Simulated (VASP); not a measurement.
# Bands of FeSi along high-symmetry lines by spin

FeSi (space group P2₁3, No. 198), a = 4.425 Å. An r²SCAN calculation by VASP (5 × 5 × 5 k-points). The cell of 8 atoms carries a moment of 4.17 μB. Zero is the Fermi level, the same for both spins.

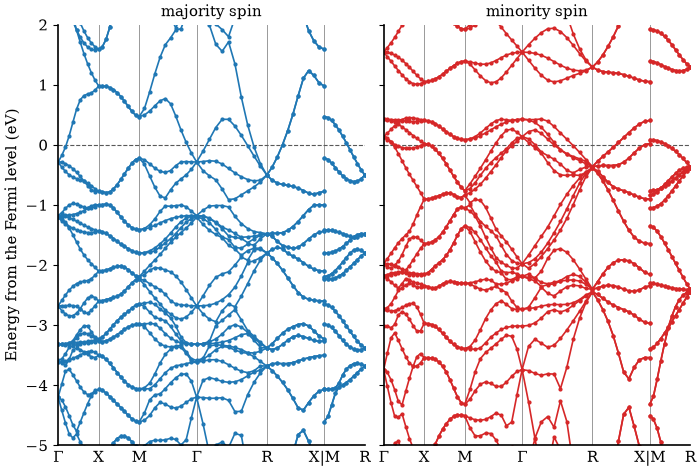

Two majority bands cross the Fermi level. Five minority bands cross the Fermi level. The bands are those of this one magnetic state; whether another order of the moments lies lower isn't tested here.

Measured cost: 3.8 min on 4 MPI ranks of AMD EPYC 9R14 (Zen 4), shared host (VASP, SCF and bands, r2SCAN+rVV10, spin-polarised, FeSi, 8 atoms, k-mesh 5×5×5, cutoff 400 eV).
